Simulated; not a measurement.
# Meshes and cutoff for the phonons of AlAs (F-43m), part 3 of 4

How do the frequencies of AlAs (F-43m) move with q mesh, k mesh and cutoff?

DFT PBE, scalar-relativistic, plane waves, PAW.

So far. Step 11 (Another k mesh, q mesh 2×2×2): The highest optical mode at the zone centre (no LO-TO term) is 345.5 cm⁻¹, +0.0 cm⁻¹ against the base run. Step 12 (Another k mesh, k-mesh 12×12×12, q mesh 2×2×2): The highest optical mode at the zone centre (no LO-TO term) is 345.5 cm⁻¹, -0.0 cm⁻¹ against the base run. The relaxed cell has a = 5.728 Å (conventional setting).

## 13. Side by side

Times are for 4 threads of Arm Neoverse V1, shared host. The series side by side:

```csv
no.,k-mesh,lowest mode on the q mesh (acoustic modes at Γ apart) (cm⁻¹),highest frequency on the path or at a solved wavevector (cm⁻¹),time,memory (GiB)
1,6×6×6,73.07,381.4,16 s,0.52
2,8×8×8,73.31,381.3,27 s,0.65
3,12×12×12,73.38,381.2,69 s,1.1
```

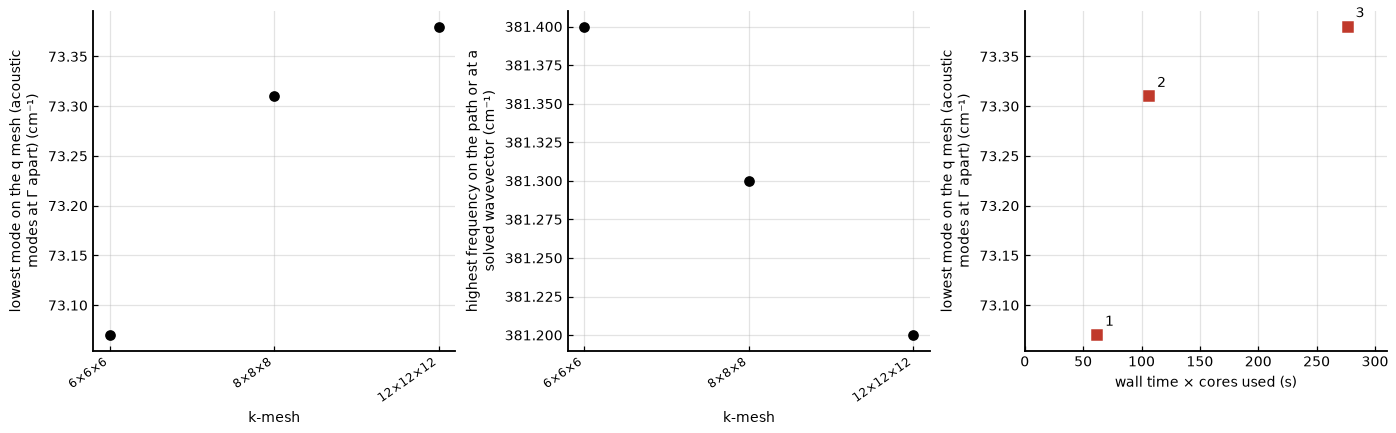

The series as plots; the last panel sets the first result against cost, with the runs numbered as in the table.

The phonon density of states has structure finer than the step of the table below, so its rows give means over 20 cm⁻¹, whole bins alone (the curve runs from 2.5 to 382 cm⁻¹). Peaks (cm⁻¹: height): 6×6×6 82.5: 0.0329, 192.5: 0.0500, 332.5: 0.122, 352.5: 0.0569; 8×8×8 82.5: 0.0333, 192.5: 0.0476, 332.5: 0.122, 352.5: 0.0592; 12×12×12 82.5: 0.0333, 192.5: 0.0471, 332.5: 0.122, 352.5: 0.0599.

The runs together. Table of phonon density of states by wavenumber; means over each step; values in 1/cm⁻¹/cell:

```csv
wavenumber (cm⁻¹),6×6×6,8×8×8,12×12×12
20,0.00108,0.00107,0.00107
40,0.00461,0.00458,0.00457
60,0.0135,0.0134,0.0134
80,0.0311,0.0313,0.0313
100,0.0267,0.0267,0.0267
120,0.0169,0.0170,0.0170
140,0.0133,0.0131,0.0131
160,0.00566,0.00565,0.00564
180,0.0153,0.0150,0.0149
200,0.0219,0.0221,0.0222
220,2.8e-5,4.3e-5,4.6e-5
240,0,0,0
260,0,0,0
280,0,0,0
300,6.5e-5,1.4e-5,6.2e-6
320,0.0523,0.0524,0.0525
340,0.0512,0.0514,0.0514
360,0.0345,0.0348,0.0349
```

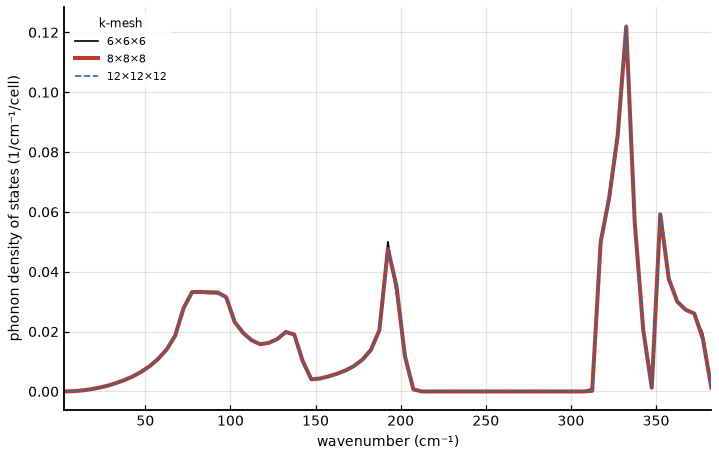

Phonon density of states against wavenumber.

The runs together, line C_V. Table of C_V, 6×6×6 = 8×8×8 = 12×12×12 by temperature:

| temperature (K) | C_V, 6×6×6 = 8×8×8 = 12×12×12 (J/mol-atom/K) |
| --- | --- |
| 0 | 0 |
| 50 | 5.63 |
| 100 | 11.9 |
| 150 | 16.5 |
| 200 | 19.4 |
| 250 | 21.1 |
| 300 | 22.1 |
| 350 | 22.8 |
| 400 | 23.3 |
| 450 | 23.6 |
| 500 | 23.8 |
| 550 | 24.0 |
| 600 | 24.2 |
| 650 | 24.3 |
| 700 | 24.4 |
| 750 | 24.4 |
| 800 | 24.5 |
| 850 | 24.6 |
| 900 | 24.6 |
| 950 | 24.6 |
| 1000 | 24.7 |

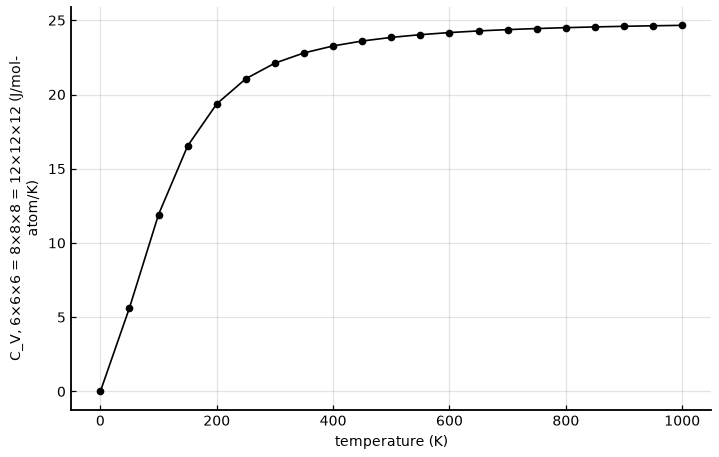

C_V, 6×6×6 = 8×8×8 = 12×12×12, plotted against temperature.

## 14. Another cutoff, cutoff 170 eV, q mesh 2×2×2

The cutoff is set to 170 eV on a small fixed q mesh.

The input, input.yaml:

```yaml
crystal:
  lattice:
    - [0.0, 2.8641712014, 2.8641712014]
    - [2.8641712014, 0.0, 2.8641712014]
    - [2.8641712014, 2.8641712014, 0.0]
  atoms:
    - { symbol: Al, position: [0.0, 0.0, 0.0] }
    - { symbol: As, position: [0.25, 0.25, 0.25] }
kpoints:
  mp_grid: { grid: [8, 8, 8] }
hamiltonian:
  xc: pbe
scf:
  occupations: { method: fixed }
output:
  eigenvalues: true
phonons:
  method: dfpt
  qmesh: [2, 2, 2]
  temperatures: { t_max: 1000, t_step: 50 }
  qpath:
    path:
      - [[0.0, 0.0, 0.0], [-0.5, -0.5, 0.0], [-0.375, -0.375, 0.25]]
      - [[-0.375, 0.0, 0.375], [0.0, 0.0, 0.0], [0.0, 0.0, 0.5], [-0.5, -0.25, 0.25], [-0.5, -0.5, 0.0]]
    npoints: 10
basis:
  ecutwfc: 170
```

Command:

```bash
> dft run input.yaml --threads 4 --pin off --max-ram 7168MiB --backend cpu --events-out ev --progress --plain --runs-dir out
```

Numbers of over 12 decimals in the logs are rounded to 6 here.

What it wrote:

```text
Warning: basis.ecutwfc = 170 eV is below the records' recommended 420 eV, and the density's cutoff is lower with it unless basis.ecutrho_ratio is high enough to keep the records' density cutoff: compare with a run at a higher cutoff
[...]
Crystal: 2 atoms, lattice volume = 46.992 Å³
Basis set: ecut = 170 eV, 259 PW (Γ), exchange–correlation on 36×36×36 points (8 copies of the dense FFT grid, shifted against one another)
Bands: 13, of which v1, the nominal top of the filled ones, is band 9 counted from 1 (8 counted from 0)
Symmetry: 24 space group operations
k-points: 29 of 512 (time reversal used)
[...]
SCF iter   1: F=—  HF=-5385.281126 eV  |F-HF|=—  |Δ(HF+E_count)|=         —  Δρ=3.01e-2  dr2=2.28e-1  ethr=1.77e-3  ⟨swp⟩=4.0  Hψ=1709  notcnv=0  defer=25
[...]
SCF iter   8: F=-5382.147364 eV  HF=-5382.147364 eV  |F-HF|=0.00e0  |Δ(HF+E_count)|=  1.26e-10  Δρ=5.05e-8  dr2=1.08e-12  ethr=1.00e-12  ⟨swp⟩=4.9  Hψ=1983  notcnv=0
SCF 1 converged in 8 iterations: F = -5382.147364 eV  dr2 = 1.08e-12
[...]
k-points: 95 of 512 (irreducible under 4 space group operations, time reversal used)
[...]
SCF iter   1: F=—  HF=-5382.147363 eV  |F-HF|=—  |Δ(HF+E_count)|=         —  Δρ=2.14e-7  dr2=4.20e-11  ethr=6.12e-8  ⟨swp⟩=3.0  Hψ=8869  notcnv=0  defer=165
eigensolver tolerance schedule: the retry pair's looser diagonalisation over-reported the residual by 262229.71 of it (diagonalisation noise at an unbounded share of the residual, at the tolerance the schedule requests for it); recorded, not acted on — ethr = c·dr2/N_el stays at c = 1.0e-1
[...]
SCF iter   2: F=—  HF=-5382.147364 eV  |F-HF|=—  |Δ(HF+E_count)|=   5.21e-7  Δρ=2.28e-7  dr2=4.95e-11  ethr=1.00e-12  ⟨swp⟩=5.4  Hψ=4688  notcnv=0
SCF iter   3: F=-5382.147364 eV  HF=-5382.147364 eV  |F-HF|=9.09e-12  |Δ(HF+E_count)|=  1.46e-11  Δρ=1.11e-7  dr2=1.17e-11  ethr=1.00e-12  ⟨swp⟩=1.0  Hψ=2850  notcnv=0
SCF 2 converged in 3 iterations: F = -5382.147364 eV  dr2 = 1.17e-11
[...]
Bands: 10, of which v1, the nominal top of the filled ones, is band 9 counted from 1 (8 counted from 0)
k-points: 110
[...]
Eigensolver: Dense (110 Hₖ)
SCF iter   1: F=—  HF=-5394.201990 eV  |F-HF|=—  |Δ(HF+E_count)|=         —  Δρ=2.87e-2  dr2=1.82e-1  ethr=1.00e-1
[...]
SCF iter   6: F=-5392.246059 eV  HF=-5392.246059 eV  |F-HF|=4.39e-8  |Δ(HF+E_count)|=   2.07e-6  Δρ=1.13e-5  dr2=3.64e-8  ethr=1.65e-8
SCF 1 converged in 6 iterations: F = -5392.246059 eV  dr2 = 3.64e-8
[...]
SCF converged after 8 iterations
Free energy (F): -5382.147364 eV
[...]
Internal energy: -5382.147364 eV  (E = F + TS)
E sigma→0 (E₀):  -5382.147364 eV
Fermi energy:    5.796924 eV
[...]
--- Band table (eV; the first three rows and the last of 29) ---
  k-point 0: bands = [... 5 lower, -5.9746, 5.7969, 5.7969, 5.7969, 7.2955, 10.5703, 10.5703, 10.5703]
  k-point 1: bands = [... 5 lower, -5.8279, 4.3717, 5.6696, 5.6696, 8.2667, 10.7586, 10.8491, 10.8491]
  k-point 2: bands = [... 5 lower, -5.4345, 2.5206, 5.4058, 5.4058, 8.3299, 11.1585, 11.1585, 12.1092]
  k-point 28: bands = [... 5 lower, -4.1680, 0.8738, 2.9161, 3.2924, 10.2536, 11.3738, 11.6994, 12.4004]
[...]
ASR residual: 7.706e-4 → 0.000e0 eV/Å²; symmetrization residual: 1.027e-5 eV/Å²
  ASR residual per site (eV/Å²): 7.71e-4 3.63e-4
  Γ frequencies (cm⁻¹): 0.00 0.00 0.00 336.49 336.49 336.49
  Unit cell's response to a homogeneous field: 3 representative field directions (Σ response iterations 15)
  ε∞ (high-frequency dielectric tensor):
        9.491311     0.000000    -0.000000
        0.000000     9.491311     0.000000
       -0.000000     0.000000     9.491311
  ε⁰ (static dielectric tensor): not given — the deck does not say what the cell's rigid motions are, and on a molecule in a box or a wire the rigid rotations would enter the sum over the modes at Γ. For a crystal or a slab, whose only rigid motions are the translations, set phonons.rigid_motions: translations.
  Born effective charges Z* (e; rows j = field, columns β = displacement):
    site 0:
         2.33488   -0.00000   -0.00000
        -0.00000    2.33488   -0.00000
        -0.00000    0.00000    2.33488
    site 1:
        -2.33488    0.00000    0.00000
         0.00000   -2.33488    0.00000
         0.00000   -0.00000   -2.33488
  Z* charge neutrality: 5.883e-2 e pre-enforcement
  solved inside a basis spanned on the 8×8×8 k-mesh, on 10×10×10 k-points transformed towards the longest dipole: ε∞ is read to err by 1.3e-1, Z* by 6.9e-2 e; Z* is corrected for what the basis lacks
  optical modes at Γ without the LO–TO term, one row a degenerate level:
      ω (cm⁻¹)  modes    IR ((D/Å)²/amu)
        336.49      3            19.0207
  optical modes at Γ + LO–TO along q̂ = [1.0000, 0.0000, 0.0000]:
      ω (cm⁻¹)  modes    IR ((D/Å)²/amu)
        336.49      2            12.6804
        378.87      1             6.3402
  optical modes at Γ + LO–TO along q̂ = [0.0000, 1.0000, 0.0000]:
      ω (cm⁻¹)  modes    IR ((D/Å)²/amu)
        336.49      2            12.6804
        378.87      1             6.3402
  optical modes at Γ + LO–TO along q̂ = [0.0000, 0.0000, 1.0000]:
      ω (cm⁻¹)  modes    IR ((D/Å)²/amu)
        336.49      2            12.6804
        378.87      1             6.3402
--- Phonons (arbitrary-q DFPT): 3 irreducible q on the 2×2×2 mesh ---
[...]
interpolated dispersion: 63 rows × 6 modes
[...]
```

Run time: 24 s. Hardware: 4 threads of Arm Neoverse V1, shared host; peak memory 0.72 GiB; 88 s of CPU time.

The run finished; it serves as a test, and its numbers are not taken as the result.

## 15. Another cutoff, cutoff 230 eV, q mesh 2×2×2

The cutoff is set to 230 eV on a small fixed q mesh.

Edit input.yaml of step 14 so:

```diff
@@ -26,2 +26,2 @@
 basis:
-  ecutwfc: 170
+  ecutwfc: 230
```

What it wrote:

```text
[...]
Crystal: 2 atoms, lattice volume = 46.992 Å³
Basis set: ecut = 230 eV, 339 PW (Γ), exchange–correlation on 48×48×48 points (8 copies of the dense FFT grid, shifted against one another)
Bands: 13, of which v1, the nominal top of the filled ones, is band 9 counted from 1 (8 counted from 0)
Symmetry: 24 space group operations
k-points: 29 of 512 (time reversal used)
[...]
SCF iter   1: F=—  HF=-5393.175864 eV  |F-HF|=—  |Δ(HF+E_count)|=         —  Δρ=4.20e-3  dr2=6.11e-3  ethr=1.77e-3  ⟨swp⟩=4.0  Hψ=1769  notcnv=0  defer=20
[...]
SCF iter   8: F=-5392.939897 eV  HF=-5392.939897 eV  |F-HF|=9.09e-13  |Δ(HF+E_count)|=  1.64e-11  Δρ=3.46e-8  dr2=5.29e-13  ethr=1.00e-12  ⟨swp⟩=6.1  Hψ=1865  notcnv=0
SCF 1 converged in 8 iterations: F = -5392.939897 eV  dr2 = 5.29e-13
[...]
k-points: 95 of 512 (irreducible under 4 space group operations, time reversal used)
[...]
SCF iter   3: F=-5392.939897 eV  HF=-5392.939897 eV  |F-HF|=5.46e-12  |Δ(HF+E_count)|=  1.00e-11  Δρ=8.64e-8  dr2=7.07e-12  ethr=1.00e-12  ⟨swp⟩=1.0  Hψ=2850  notcnv=0
SCF 2 converged in 3 iterations: F = -5392.939897 eV  dr2 = 7.07e-12
[...]
Bands: 10, of which v1, the nominal top of the filled ones, is band 9 counted from 1 (8 counted from 0)
k-points: 110
[...]
Eigensolver: Dense (110 Hₖ)
SCF iter   1: F=—  HF=-5394.628939 eV  |F-HF|=—  |Δ(HF+E_count)|=         —  Δρ=3.70e-3  dr2=2.81e-3  ethr=1.00e-1
[...]
SCF iter   6: F=-5394.417192 eV  HF=-5394.417192 eV  |F-HF|=1.31e-9  |Δ(HF+E_count)|=   7.40e-8  Δρ=3.50e-6  dr2=2.88e-9  ethr=2.31e-9
SCF 1 converged in 6 iterations: F = -5394.417192 eV  dr2 = 2.88e-9
[...]
SCF converged after 8 iterations
Free energy (F): -5392.939897 eV
[...]
Internal energy: -5392.939897 eV  (E = F + TS)
E sigma→0 (E₀):  -5392.939897 eV
Fermi energy:    5.978813 eV
[...]
--- Band table (eV; the first three rows and the last of 29) ---
  k-point 0: bands = [... 5 lower, -5.7243, 5.9788, 5.9788, 5.9788, 7.6735, 10.3891, 10.3891, 10.3891]
  k-point 1: bands = [... 5 lower, -5.5835, 4.5328, 5.8215, 5.8215, 8.5171, 10.6302, 10.6302, 10.6485]
  k-point 2: bands = [... 5 lower, -5.1816, 2.6453, 5.5222, 5.5222, 8.4516, 10.9672, 10.9672, 12.2224]
  k-point 28: bands = [... 5 lower, -3.8556, 0.9668, 2.9475, 3.2955, 10.3071, 11.4593, 11.6100, 12.0882]
[...]
ASR residual: 1.406e-5 → 0.000e0 eV/Å²; symmetrization residual: 1.971e-6 eV/Å²
  ASR residual per site (eV/Å²): 3.34e-7 1.41e-5
  Γ frequencies (cm⁻¹): 0.00 0.00 0.00 353.51 353.51 353.51
[...]
ε∞ (high-frequency dielectric tensor):
        9.518311    -0.000000     0.000000
       -0.000000     9.518311     0.000000
        0.000000     0.000000     9.518311
[...]
Born effective charges Z* (e; rows j = field, columns β = displacement):
    site 0:
         2.17974    0.00000    0.00000
         0.00000    2.17974    0.00000
        -0.00000    0.00000    2.17974
    site 1:
        -2.17974   -0.00000   -0.00000
        -0.00000   -2.17974   -0.00000
         0.00000   -0.00000   -2.17974
  Z* charge neutrality: 7.585e-3 e pre-enforcement
[...]
optical modes at Γ without the LO–TO term, one row a degenerate level:
      ω (cm⁻¹)  modes    IR ((D/Å)²/amu)
        353.51      3            16.5770
  optical modes at Γ + LO–TO along q̂ = [1.0000, 0.0000, 0.0000]:
      ω (cm⁻¹)  modes    IR ((D/Å)²/amu)
        353.51      2            11.0513
        389.00      1             5.5257
  optical modes at Γ + LO–TO along q̂ = [0.0000, 1.0000, 0.0000]:
      ω (cm⁻¹)  modes    IR ((D/Å)²/amu)
        353.51      2            11.0513
        389.00      1             5.5257
  optical modes at Γ + LO–TO along q̂ = [0.0000, 0.0000, 1.0000]:
      ω (cm⁻¹)  modes    IR ((D/Å)²/amu)
        353.51      2            11.0513
        389.00      1             5.5257
--- Phonons (arbitrary-q DFPT): 3 irreducible q on the 2×2×2 mesh ---
[...]
interpolated dispersion: 63 rows × 6 modes
[...]
```

The job ended after 37 s (4 threads; peak memory 0.88 GiB).

The run finished; it serves as a test, and its numbers are not taken as the result.

(Part 3 of 4 ends here.)

[Logs are printed without paths, hosts, clocks, repeated set-up lines and the standing remarks that a program may print on its own settings, such as how far it seeks lower states.]

[Hosts, paths, dates, database ids (printed as entryN), source tags and the programs' standing remarks are cut or masked in the printed files.]
